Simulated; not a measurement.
**ClHOSn: one molecule under many settings**

How do the results and run time of ClHOSn respond when the settings are drawn wide?

Computed with an electronic-structure code, Gaussian basis. Level: the settings change from run to run.

## (1) The geometry

The structure was relaxed beforehand with PBE0-D4 in a triple-zeta def2 set. Sn takes a core potential in def2 sets; no spin-orbit term is included.

SMILES `[OH][Sn][Cl]`, 4 atoms, charge 0, spin multiplicity 1.

Atoms are counted from 1 here; the program's logs count them from 0.

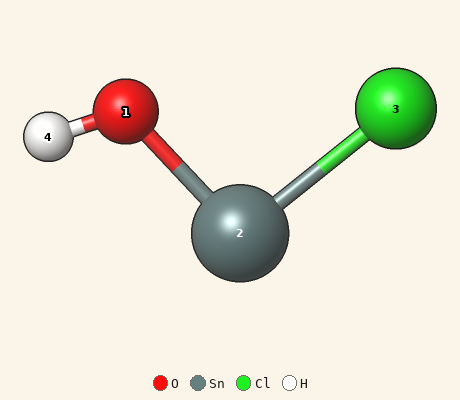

The geometry (oxygen red, tin teal, chlorine green, hydrogen white); atoms are numbered from 1 in the order of the file.

## (2) r2SCANh/def2-TZVPP

This run has D3(BJ) dispersion.

in.yaml reads:

```yaml
crystal:
  periodic: [false, false, false]
  atoms:
    - {symbol: O, position_ang: [-0.412691, 0.565476, -0.700561]}
    - {symbol: Sn, position_ang: [-0.288162, -0.630260, 0.864718]}
    - {symbol: Cl, position_ang: [2.059846, -0.846819, 0.738027]}
    - {symbol: H, position_ang: [-1.303393, 0.851304, -0.922483]}
basis:
  gaussian: {orbitals: def2-TZVPP}
hamiltonian: {xc: {name: r2SCANh}, dispersion: d3bj}
output: {forces: true}
```

Started as:

```sh
$ dft run in.yaml --threads 4 --pin off --events-out ev --progress --plain --max-ram 10444MiB
```

What it wrote:

```text
Warning: the engine holds no damping parameters fitted to this dispersion correction and functional, so the run takes those fitted to r2scanh beside the three-body term, which d3bj leaves out (hamiltonian.dispersion, under Limitations)
Functional definition: r2SCANh
  name "r2SCANh"
  cite "Bursch, Neugebauer, Ehlert & Grimme, J. Chem. Phys. 156, 134105 (2022) doi:10.1063/5.0086040"
  cite "Furness, Kaplan, Ning, Perdew & Sun, J. Phys. Chem. Lett. 11, 8208 (2020) doi:10.1021/acs.jpclett.0c02405"
  cite "Furness, Kaplan, Ning, Perdew & Sun, J. Phys. Chem. Lett. 11, 9248 (2020) doi:10.1021/acs.jpclett.0c03077"
  parent r2scan
  parameter a = 0.1
  parameter k0 = 0.174
  parameter k1 = 0.065
  parameter a1 = 4.9479
  exchange = (1 - a)*r2scan_x(k0 = k0, k1 = k1, a1 = a1) + a*exact_x
  correlation = r2scan_c
907 factors; their error is unknown
mean field evaluation 1: about -20413.8913 eV, gradient 6.3e1 eV
mean field evaluation 2: about -20323.8565 eV, gradient 1.8e2 eV
mean field evaluation 4: about -20420.5227 eV, gradient 1.4e1 eV
mean field evaluation 8: about -20420.9772 eV, gradient 9.5e-2 eV
mean field evaluation 16: about -20421.0153 eV, gradient 1.7e-5 eV
mean field -20421.01525884 eV, -750.4584689009 hartree, gradient 1.8e-5 eV, S^2 0.000000; 0 other end points of the search recorded, 0 dependent functions left out
the calculation of the forces begins
reference -20421.01526892 eV, -750.4584692715 hartree; 24, 24 occupied and 113, 113 virtual orbitals, 907 factors
Total energy: -20421.03879483 eV, -750.4593338326 hartree
Atom 0 at    -0.412691     0.565476    -0.700561 Å, force    -0.065182     0.015112    -0.008287 eV/Å
Atom 1 at    -0.288162    -0.630260     0.864718 Å, force    -0.011869     0.011270    -0.012823 eV/Å
Atom 2 at     2.059846    -0.846819     0.738027 Å, force    -0.022136     0.014540    -0.015471 eV/Å
Atom 3 at    -1.303393     0.851304    -0.922483 Å, force     0.099187    -0.040923     0.036582 eV/Å
Dipole moment:    -0.801563    -0.055387     0.215018 e Å
```

Wall time 1.7 s (4 threads of Arm Neoverse V2, shared host).

Largest force 0.113 eV/Å, dipole 4.00 D.

## (3) wPBEh/def2-mTZVPP

This run has charge -1, multiplicity 2, relativity set to scalar, high accuracy.

Edit in.yaml of step 2 so:

```diff
@@ -8,4 +8,7 @@
 basis:
-  gaussian: {orbitals: def2-TZVPP}
-hamiltonian: {xc: {name: r2SCANh}, dispersion: d3bj}
+  gaussian: {orbitals: def2-mTZVPP}
+total_charge: -1
+magnetization: {spin_polarized: true, initial_magnetization: 1}
+hamiltonian: {xc: {name: wPBEh}, pseudopotentials: {relativity: scalar}}
+accuracy: high
 output: {forces: true}
```

Same command.

What it wrote:

```text
Functional definition: wPBEh
  name "wPBEh"
  cite "Heyd, Scuseria & Ernzerhof, J. Chem. Phys. 118, 8207 (2003) doi:10.1063/1.1564060"
  cite "Krukau, Vydrov, Izmaylov & Scuseria, J. Chem. Phys. 125, 224106 (2006) doi:10.1063/1.2404663"
  cite "Heyd & Scuseria, J. Chem. Phys. 120, 7274 (2004) doi:10.1063/1.1668634"
  cite "Ernzerhof & Perdew, J. Chem. Phys. 109, 3313 (1998) doi:10.1063/1.476928"
  cite "Perdew, Burke & Ernzerhof, Phys. Rev. Lett. 77, 3865 (1996) doi:10.1103/PhysRevLett.77.3865"
  parent pbe
  parameter a = 0.25
  parameter omega = 0.11/bohr
  exchange = wpbe_x - a*pbe_x_sr(omega) + a*exact_x_sr(omega)
  correlation = pbe_c
1785 factors; integrals over basis functions are off by at most 3.9e-9 eV
102 factors; integrals over basis functions are off by at most 1.4e-9 eV
mean field evaluation 1: about -20450.6469 eV, gradient 1.4e1 eV
mean field evaluation 2: about -20449.4343 eV, gradient 2.4e1 eV
mean field evaluation 4: about -20451.3752 eV, gradient 7.4e-1 eV
mean field evaluation 8: about -20451.4467 eV, gradient 7.0e-2 eV
mean field evaluation 16: about -20451.4467 eV, gradient 7.9e-5 eV
mean field -20451.44670372 eV, -751.5768038731 hartree, gradient 6.4e-8 eV, S^2 0.753729; 0 other end points of the search recorded, 0 dependent functions left out
the calculation of the forces begins
reference -20451.44670738 eV, -751.5768040078 hartree; 25, 24 occupied and 67, 68 virtual orbitals, 1785 factors
Total energy: -20451.44670738 eV, -751.5768040078 hartree
Relativity: scalar
Atom 0 at    -0.412691     0.565476    -0.700561 Å, force    -0.079147     1.288541    -1.696540 eV/Å
Atom 1 at    -0.288162    -0.630260     0.864718 Å, force    -1.689968    -1.044056     1.684007 eV/Å
Atom 2 at     2.059846    -0.846819     0.738027 Å, force     1.672328    -0.119274    -0.136626 eV/Å
Atom 3 at    -1.303393     0.851304    -0.922483 Å, force     0.096788    -0.125211     0.149159 eV/Å
Dipole moment:    -0.496074     0.019194     0.062120 e Å
```

It took 4.4 s on 4 threads of Arm Neoverse V2, shared host; peak memory 0.44 GiB.

Largest force 2.604 eV/Å, ⟨S²⟩ 0.754.

## (4) B3LYP5/STO-3G

Options: relativity set to scalar, the search for lower states set to full.

in.yaml reads:

```yaml
crystal:
  periodic: [false, false, false]
  atoms:
    - {symbol: O, position_ang: [-0.412691, 0.565476, -0.700561]}
    - {symbol: Sn, position_ang: [-0.288162, -0.630260, 0.864718]}
    - {symbol: Cl, position_ang: [2.059846, -0.846819, 0.738027]}
    - {symbol: H, position_ang: [-1.303393, 0.851304, -0.922483]}
basis:
  gaussian: {orbitals: STO-3G}
hamiltonian: {xc: {name: B3LYP5}, pseudopotentials: {relativity: scalar}}
scf: {lower_state_search: full}
output: {forces: true}
```

Launched as before.

What it wrote:

```text
Functional definition: B3LYP5
  name "B3LYP5"
  cite "Stephens, Devlin, Chabalowski & Frisch, J. Phys. Chem. 98, 11623 (1994) doi:10.1021/j100096a001"
  cite "Becke, Phys. Rev. A 38, 3098 (1988) doi:10.1103/PhysRevA.38.3098"
  cite "Lee, Yang & Parr, Phys. Rev. B 37, 785 (1988) doi:10.1103/PhysRevB.37.785"
  cite "Vosko, Wilk & Nusair, Can. J. Phys. 58, 1200 (1980) doi:10.1139/p80-159"
  parameter a0 = 0.2
  parameter ax = 0.72
  parameter ac = 0.81
  exchange = (1 - a0 - ax)*slater_x + ax*b88_x + a0*exact_x
  correlation = (1 - ac)*vwn5_c + ac*lyp_c
545 factors; integrals over basis functions are off by at most 2.5e-5 eV
mean field evaluation 1: about -179605.0502 eV, gradient 2.2e1 eV
mean field evaluation 2: about -179605.0466 eV, gradient 2.2e1 eV
mean field evaluation 4: about -179606.9497 eV, gradient 8.3e0 eV
mean field evaluation 8: about -179607.3833 eV, gradient 4.9e-2 eV
mean field -179607.38331372 eV, -6600.4495945221 hartree, gradient 2.6e-5 eV, S^2 0.000000; 0 other end points of the search recorded, 0 dependent functions left out
the calculation of the forces begins
reference -179607.38346905 eV, -6600.4496002305 hartree; 38, 38 occupied and 4, 4 virtual orbitals, 545 factors
Total energy: -179607.38346905 eV, -6600.4496002305 hartree
Relativity: scalar
Atom 0 at    -0.412691     0.565476    -0.700561 Å, force     4.140275    -1.863526     1.742221 eV/Å
Atom 1 at    -0.288162    -0.630260     0.864718 Å, force    -0.497901     0.895885    -1.101210 eV/Å
Atom 2 at     2.059846    -0.846819     0.738027 Å, force    -0.196876     0.189969    -0.217580 eV/Å
Atom 3 at    -1.303393     0.851304    -0.922483 Å, force    -3.445498     0.777672    -0.423430 eV/Å
Dipole moment:    -0.854738     0.158316    -0.059305 e Å
```

It took 0.45 s on 4 threads of Arm Neoverse V2, shared host.

Largest force 4.863 eV/Å, dipole 4.19 D.

## (5) r2SCAN50/def2-TZVPD

This run has multiplicity 3, atoms shaken by 0.08 Å, a grid of angular degree 23, D3(BJ) dispersion.

in.yaml reads:

```yaml
crystal:
  periodic: [false, false, false]
  atoms:
    - {symbol: O, position_ang: [-0.468134, 0.601587, -0.592552]}
    - {symbol: Sn, position_ang: [-0.219073, -0.735352, 0.887249]}
    - {symbol: Cl, position_ang: [2.156669, -0.895764, 0.639093]}
    - {symbol: H, position_ang: [-1.373238, 0.933063, -0.770890]}
basis:
  gaussian: {orbitals: def2-TZVPD, final_grid: {core_spheres: 8, valence_spheres: 7, degree: 23}}
magnetization: {spin_polarized: true, initial_magnetization: 2}
hamiltonian: {xc: {name: r2SCAN50}, dispersion: d3bj}
output: {forces: true}
```

The command is unchanged.

What it wrote:

```text
Warning: the engine holds no damping parameters fitted to this dispersion correction and functional, so the run takes those fitted to r2scan50 beside the three-body term, which d3bj leaves out (hamiltonian.dispersion, under Limitations)
Functional definition: r2SCAN50
  name "r2SCAN50"
  cite "Bursch, Neugebauer, Ehlert & Grimme, J. Chem. Phys. 156, 134105 (2022) doi:10.1063/5.0086040"
  cite "Furness, Kaplan, Ning, Perdew & Sun, J. Phys. Chem. Lett. 11, 8208 (2020) doi:10.1021/acs.jpclett.0c02405"
  cite "Furness, Kaplan, Ning, Perdew & Sun, J. Phys. Chem. Lett. 11, 9248 (2020) doi:10.1021/acs.jpclett.0c03077"
  parent r2scan
  parameter a = 0.5
  parameter k0 = 0.174
  parameter k1 = 0.065
  parameter a1 = 4.9479
  exchange = (1 - a)*r2scan_x(k0 = k0, k1 = k1, a1 = a1) + a*exact_x
  correlation = r2scan_c
1128 factors; their error is unknown
mean field evaluation 1: about -20411.1699 eV, gradient 3.5e1 eV
mean field evaluation 2: about -20398.8077 eV, gradient 6.5e1 eV
mean field evaluation 4: about -20415.8933 eV, gradient 2.8e0 eV
mean field evaluation 8: about -20415.9396 eV, gradient 2.0e-1 eV
mean field evaluation 16: about -20416.1650 eV, gradient 7.9e-3 eV
mean field -20416.16495643 eV, -750.2802235752 hartree, gradient 8.6e-5 eV, S^2 2.020549; 0 other end points of the search recorded, 0 dependent functions left out
the calculation of the forces begins
reference -20416.16497263 eV, -750.2802241705 hartree; 25, 23 occupied and 126, 128 virtual orbitals, 1128 factors
Total energy: -20416.19568514 eV, -750.2813528345 hartree
Atom 0 at    -0.468134     0.601587    -0.592552 Å, force    -1.505682     0.048035     0.261001 eV/Å
Atom 1 at    -0.219073    -0.735352     0.887249 Å, force     1.143734     0.658108    -0.956351 eV/Å
Atom 2 at     2.156669    -0.895764     0.639093 Å, force    -0.936586    -0.141454     0.332852 eV/Å
Atom 3 at    -1.373238     0.933063    -0.770890 Å, force     1.298535    -0.564688     0.362498 eV/Å
Dipole moment:    -0.777273    -0.048574     0.207041 e Å
```

Run time: 2.5 s. Hardware: 4 threads of Arm Neoverse V2, shared host; peak memory 0.42 GiB.

Largest force 1.630 eV/Å, dipole 3.87 D, ⟨S²⟩ 2.021.

## (6) HSE06/def2-TZVP

Options: charge -1, multiplicity 2, D3(BJ) dispersion.

in.yaml reads:

```yaml
crystal:
  periodic: [false, false, false]
  atoms:
    - {symbol: O, position_ang: [-0.412691, 0.565476, -0.700561]}
    - {symbol: Sn, position_ang: [-0.288162, -0.630260, 0.864718]}
    - {symbol: Cl, position_ang: [2.059846, -0.846819, 0.738027]}
    - {symbol: H, position_ang: [-1.303393, 0.851304, -0.922483]}
basis:
  gaussian: {orbitals: def2-TZVP}
total_charge: -1
magnetization: {spin_polarized: true, initial_magnetization: 1}
hamiltonian: {xc: {name: HSE06}, dispersion: d3bj}
output: {forces: true}
```

Same command.

What it wrote:

```text
Functional definition: HSE06
  name "HSE06"
  cite "Heyd, Scuseria & Ernzerhof, J. Chem. Phys. 118, 8207 (2003) doi:10.1063/1.1564060"
  cite "Krukau, Vydrov, Izmaylov & Scuseria, J. Chem. Phys. 125, 224106 (2006) doi:10.1063/1.2404663"
  cite "Heyd & Scuseria, J. Chem. Phys. 120, 7274 (2004) doi:10.1063/1.1668634"
  cite "Ernzerhof & Perdew, J. Chem. Phys. 109, 3313 (1998) doi:10.1063/1.476928"
  cite "Perdew, Burke & Ernzerhof, Phys. Rev. Lett. 77, 3865 (1996) doi:10.1103/PhysRevLett.77.3865"
  parent pbe
  parameter a = 0.25
  parameter omega = 0.11/bohr
  # The whole range is PBE's own exchange, as in plane waves. The composition of these papers is wPBEh.
  exchange = pbe_x - a*pbe_x_sr(omega) + a*exact_x_sr(omega)
  correlation = pbe_c
924 factors; their error is unknown
57 factors; integrals over basis functions are off by at most 7.7e-7 eV
mean field evaluation 1: about -20414.2504 eV, gradient 1.6e1 eV
mean field evaluation 2: about -20412.4638 eV, gradient 2.8e1 eV
mean field evaluation 4: about -20415.1476 eV, gradient 7.1e-1 eV
mean field evaluation 8: about -20415.2736 eV, gradient 4.1e-2 eV
mean field evaluation 16: about -20415.2736 eV, gradient 6.0e-5 eV
mean field -20415.27361342 eV, -750.2474673238 hartree, gradient 6.0e-5 eV, S^2 0.754615; 0 other end points of the search recorded, 0 dependent functions left out
the calculation of the forces begins
reference -20415.27365371 eV, -750.2474688042 hartree; 25, 24 occupied and 99, 100 virtual orbitals, 924 factors
Total energy: -20415.33957501 eV, -750.2498913676 hartree
Atom 0 at    -0.412691     0.565476    -0.700561 Å, force    -0.060404     1.048507    -1.381223 eV/Å
Atom 1 at    -0.288162    -0.630260     0.864718 Å, force    -1.453626    -0.806281     1.326697 eV/Å
Atom 2 at     2.059846    -0.846819     0.738027 Å, force     1.408910    -0.100184    -0.115503 eV/Å
Atom 3 at    -1.303393     0.851304    -0.922483 Å, force     0.105119    -0.142042     0.170029 eV/Å
Dipole moment:    -0.507151     0.019258     0.063995 e Å
```

It took 1.6 s on 4 threads of Arm Neoverse V2, shared host.

Largest force 2.127 eV/Å, ⟨S²⟩ 0.755.

(Part 1 of 2 ends here.)
